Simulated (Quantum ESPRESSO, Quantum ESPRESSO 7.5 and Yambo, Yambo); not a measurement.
## MoSe2 (P6_3/mmc): Bethe-Salpeter spectra with Yambo

Aim: follow the lowest exciton of MoSe2 (P6_3/mmc) as the mesh is refined.

Calculated with Quantum ESPRESSO 7.5 and Yambo 5.3.0; PBE and many-body steps on it, plane waves.

The database entry behind the starting cell has ideal inner coordinates that were not refined, so it need not match the best structure at ambient conditions.

### 1. Starting point

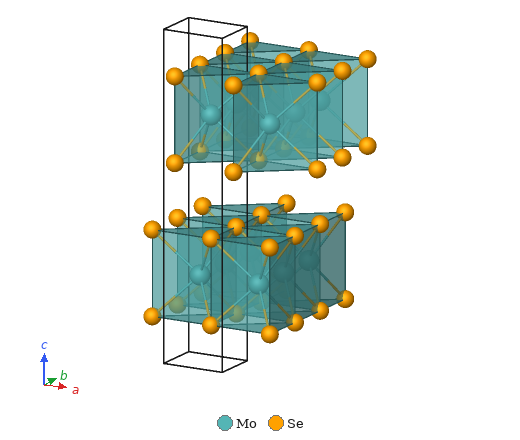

Start, viewed slightly off an axis; molybdenum teal, selenium orange. 2×3×1 cells are drawn. Some periodic images of atoms are drawn too.

Geometry: measured (diffraction); atoms relaxed with PBE. The runs that relaxed it are not among those shown.

### 2. Empty states on the mesh, 3×3×1 mesh, 158 bands

This step: Quantum ESPRESSO 7.5; DFT, PBE, plane waves, norm-conserving pseudopotentials.

The sums over transitions need many empty states on a uniform mesh; this step solves for them.

File pw.in:

```
&control
  calculation = 'nscf'
  prefix = 'x'
  outdir = 'o'
  pseudo_dir = 'pseudo'
/
&system
  ibrav = 0
  nat = 6
  ntyp = 2
  ecutwfc = 104.0
  nbnd = 158
  force_symmorphic = .true.
/
&electrons
  conv_thr = 1e-9
  electron_maxstep = 80
  diago_full_acc = .true.
  diago_thr_init = 5e-6
/
ATOMIC_SPECIES
  Mo 95.95 Mo.upf
  Se 78.971 Se.upf
CELL_PARAMETERS angstrom
  3.2880000000 0.0000000000 0.0000000000
  -1.6440000000 2.8474915276 0.0000000000
  0.0000000000 0.0000000000 12.9000000000
ATOMIC_POSITIONS crystal
  Mo 0.3333333333 0.6666666667 0.2500000000
  Mo 0.6666666667 0.3333333333 0.7500000000
  Se 0.3333333333 0.6666666667 0.6202353616
  Se 0.6666666667 0.3333333333 0.1202353616
  Se 0.3333333333 0.6666666667 0.8797646383
  Se 0.6666666667 0.3333333333 0.3797646384
K_POINTS automatic
  3 3 1 0 0 0
```

Launch:

```
> OMP_NUM_THREADS=1 mpirun -n 8 pw.x -nk 4 -in pw.in > pw.out
```

Output:

```text
Program PWSCF v.7.5 starts

     This program is part of the open-source Quantum ESPRESSO suite
     for quantum simulation of materials; please cite
         "P. Giannozzi et al., J. Phys.:Condens. Matter 21 395502 (2009);
         "P. Giannozzi et al., J. Phys.:Condens. Matter 29 465901 (2017);
         "P. Giannozzi et al., J. Chem. Phys. 152 154105 (2020);
     in publications or presentations arising from this work. More details at

     Atomic positions and unit cell read from directory:
     o/x.save/

     Message from routine setup:
[...]
-134.0470-134.0470-134.0470-134.0470-133.9988-133.9988-133.9988-133.9988
[...]
20.2462  20.8327  23.2978  23.2978  23.3542  24.3330  24.3330  24.8719
     [... 8 further rows ...]
    49.5867  49.7268  50.3399  50.3399  51.2833  51.2833  51.5557  51.5557
    51.7128  51.8626  51.8627  52.9155  53.7431  53.9632

     highest occupied, lowest unoccupied level (ev):    13.5667   14.7506

     XML data file, pseudopotentials, collected wavefunctions

=------------------------------------------------------------------------------=
   JOB DONE.
=------------------------------------------------------------------------------=
```

The job ended after 16 s (8 MPI ranks of Arm Neoverse V2, shared host; peak memory 1.1 GiB).

This step gave:

| Item | Value |
| --- | --- |
| gap | 1.184 eV |
| k of the valence top | 0, 0, 0 |
| k of the conduction bottom | 0.3333, 0.3333, 0 |
| least direct gap | 1.442 eV |
| k points computed | 3 |
| lowest point of the top converged band, above the valence top | 40.40 eV |

On this mesh the gap is 1.184 eV.

The density comes from a self-consistent run that is not shown.

### 3. Conversion and set-up

This step: Yambo 5.3.0; conversion and set-up on PBE, plane waves, norm-conserving pseudopotentials.

The states are converted to the many-body program's format and the q mesh is built.

Launch:

```
> (cd o/x.save; p2y > p2y.log; mv SAVE ../..); yambo > setup.log
```

Output:

```text
 Yambo, version 5.3.0

 [02] CORE Variables Setup
 =========================

  [02.01] Unit cells
  ==================

  Cell kind             :  HCP
  Atoms in the cell     :  Mo  Se
  number of Mo atoms    :  2
  number of Se atoms    :   4

  List of atomic masses
  Mass of Mo    :  95.95000
  Mass of Se    :  78.97100

  List of atomic coordinates    : [cc]
  Mo1       : -0.31067E-09   3.5873       6.0944      order 1
  Mo2       :   3.10671   1.79366  18.28310  order 2
  Se1       : -0.31067E-09   3.5873       15.120      order 3
[...]
0.000000  0.000000  0.000000  0.000000  0.000000  0.000000  0.000000  0.000000

 [03] Transferred momenta grid and indexing
 ==========================================

 IBZ Q-points                                      :  3
 BZ  Q-points                                      :   9

 K/Q-points units:
 rlu = crystal or reduced units; cc = cartesian coordinates; iku = interal k-units

 Q [1]          [rlu]:  0.000000  0.000000  0.000000
 Q [2]          [rlu]: -0.83903E-17  0.33333       0.0000
 Q [3]          [rlu]:  0.333333  0.333333  0.000000

  [03.01] X indexes
  =================

   [03.01.01] Sigma indexes
   ========================

 [06] Game Over & Game summary
```

### 4. Screening and self-energy, 3×3×1 mesh, 158 bands, screening to 95.2 eV

Now the one-shot GW correction: screening in the RPA, then the self-energy of the levels asked for.

This step: G0W0 on PBE, plane waves, norm-conserving pseudopotentials.

File gw1.in:

```
HF_and_locXC
gw0
dyson
ppa
em1d
rim_cut
RandQpts= 1000000
RandGvec= 1 RL
EXXRLvcs= 104 Ry
VXCRLvcs= 416 Ry
Chimod= "HARTREE"
% BndsRnXp
 1 | 158 |
%
NGsBlkXp= 7 Ry
% LongDrXp
 1 | 1 | 1 |
%
% GbndRnge
 1 | 158 |
%
DysSolver= "n"
ExtendOut
PPAPntXp= 27.21138 eV
% QPkrange
 1 | 1 | 61 | 64 |
 3 | 3 | 61 | 64 |
%
```

Launch:

```
> OMP_NUM_THREADS=2 mpirun -n 4 yambo -F gw1.in -J gw1 -C gw1 > gw1.log
```

Output:

```text
 Yambo, version 5.3.0

 [02] CORE Variables Setup
 =========================

  [... cell, symmetries and grids as in the set-up ...]

  [02.05] Energies & Occupations
  ==============================

  [X] === General ===
  [X] Electronic Temperature                        :  0.000000  0.000000 [eV K]
  [X] Bosonic    Temperature                        :  0.000000  0.000000 [eV K]
  [X] Finite Temperature mode                       : no
  [X] El. density                                   :  0.10267E+25 [cm-3]
[...]
QP @ state[ 1 ] b range                          :   61   64
   QP @ state[ 2 ] K range                          :  3  3
   QP @ state[ 2 ] b range                          :   61   64
   GF energies kind                                 : Perdew, Burke & Ernzerhof(X)+Perdew, Burke & Ernzerhof(C)
   GF WF`s kind                                     : Perdew, Burke & Ernzerhof(X)+Perdew, Burke & Ernzerhof(C)
   Xs energies kind                                 : Perdew, Burke & Ernzerhof(X)+Perdew, Burke & Ernzerhof(C)
   Xs WF`s kind                                     : Perdew, Burke & Ernzerhof(X)+Perdew, Burke & Ernzerhof(C)

 [11] Game Over & Game summary
```

Numbers from this step:

* G0W0 gap on the points computed: 1.734 eV
* starting gap on the mesh: 1.184 eV
* k of the valence top: 0, 0, 0
* k of the conduction bottom: 0.3333, 0.3333, 0
* least direct G0W0 gap on the computed points: 1.990 eV

The gap on the mesh goes from 1.18 eV to 1.73 eV, a correction of +0.55 eV.

The gap opens by 0.550 eV; the next steps shift the empty bands rigidly by 0.548 eV.

### 5. Empty states on the mesh, 3×3×1 mesh, 90 bands

This step: Quantum ESPRESSO 7.5; DFT, PBE, plane waves, norm-conserving pseudopotentials.

pw.in, as its differences from that of step 2:

```diff
@@ -11,3 +11,3 @@
   ecutwfc = 104.0
-  nbnd = 158
+  nbnd = 90
   force_symmorphic = .true.
```

Launch:

```
> OMP_NUM_THREADS=1 mpirun -n 8 pw.x -nk 4 -in pw.in > pw.out
```

Output:

```text
[banner, memory and clock lines left out]
Program PWSCF v.7.5 starts

     Atomic positions and unit cell read from directory:
     o/x.save/

     Message from routine setup:
     using ibrav=0 with symmetry is DISCOURAGED, use correct ibrav instead

     Message from routine divide_et_impera:
     suboptimal parallelization: some nodes have no k-points

     bravais-lattice index     =            0
     lattice parameter (alat)  =       6.2134  a.u.
     unit-cell volume          =     815.0431 (a.u.)^3
     number of atoms/cell      =            6
[...]
-134.0470-134.0470-134.0470-134.0470-133.9988-133.9988-133.9988-133.9988
[...]
28.9478  29.0871

          k = 0.3333 0.5774 0.0000 ( 14634 PWs)   bands (ev):

  -194.5484-194.5484-194.5484-194.5484-134.0470-134.0470-134.0470-134.0470
  -134.0470-134.0470-134.0470-134.0470-133.9988-133.9988-133.9988-133.9988
[...]
20.2462  20.8327  23.2978  23.2978  23.3542  24.3330  24.3330  24.8719
    25.2838  25.4454  26.4630  26.4630  26.9632  26.9632  27.2364  28.2601
    29.1291  29.9022

     highest occupied, lowest unoccupied level (ev):    13.5667   14.7506

     XML data file, pseudopotentials, collected wavefunctions
```

Elapsed: 6.1 s, on 8 MPI ranks; peak memory 0.83 GiB; 48 s of CPU time.

Numbers from this step:

- gap: 1.184 eV
- k of the valence top: 0, 0, 0
- k of the conduction bottom: 0.3333, 0.3333, 0
- least direct gap: 1.442 eV
- k points computed: 3
- lowest point of the top converged band, above the valence top: 15.45 eV

On this mesh the gap is 1.184 eV.

### 6. Conversion and set-up

This step: Yambo 5.3.0; conversion and set-up on PBE, plane waves, norm-conserving pseudopotentials.

Launch:

```
> (cd o/x.save; p2y > p2y.log; mv SAVE ../..); yambo > setup.log
```

Output:

```text
 Yambo, version 5.3.0

 [02] CORE Variables Setup
 =========================

  [02.01] Unit cells
  ==================

  Cell kind             :  HCP
  Atoms in the cell     :  Mo  Se
  number of Mo atoms    :  2
  number of Se atoms    :   4

  List of atomic masses
  Mass of Mo    :  95.95000
  Mass of Se    :  78.97100

  List of atomic coordinates    : [cc]
  Mo1       : -0.31067E-09   3.5873       6.0944      order 1
  Mo2       :   3.10671   1.79366  18.28310  order 2
  Se1       : -0.31067E-09   3.5873       15.120      order 3
[...]
0.000000  0.000000  0.000000  0.000000  0.000000  0.000000  0.000000  0.000000
   0.000000  0.000000

 [03] Transferred momenta grid and indexing
 ==========================================

 IBZ Q-points                                      :  3
 BZ  Q-points                                      :   9

 K/Q-points units:
 rlu = crystal or reduced units; cc = cartesian coordinates; iku = interal k-units

 Q [1]          [rlu]:  0.000000  0.000000  0.000000
 Q [2]          [rlu]: -0.83903E-17  0.33333       0.0000
 Q [3]          [rlu]:  0.333333  0.333333  0.000000

  [03.01] X indexes
  =================

   [03.01.01] Sigma indexes
   ========================

 [06] Game Over & Game summary
```

Hardware: 1 MPI rank.

[end of part 1 of 4]

[Paths, hosts, dates, memory and timing lines, banners, echoed tables and standing remarks are left out of the program output.]

[Logs are printed without paths, hosts, clocks, repeated set-up lines and the standing remarks that a program may print on its own settings, such as how far it seeks lower states.]

[Runs of the session that timed out or met a known fault of the program may be left out.]

[Hosts, paths, dates, database ids (printed as entryN), source tags and the programs' standing remarks are cut or masked in the printed files.]
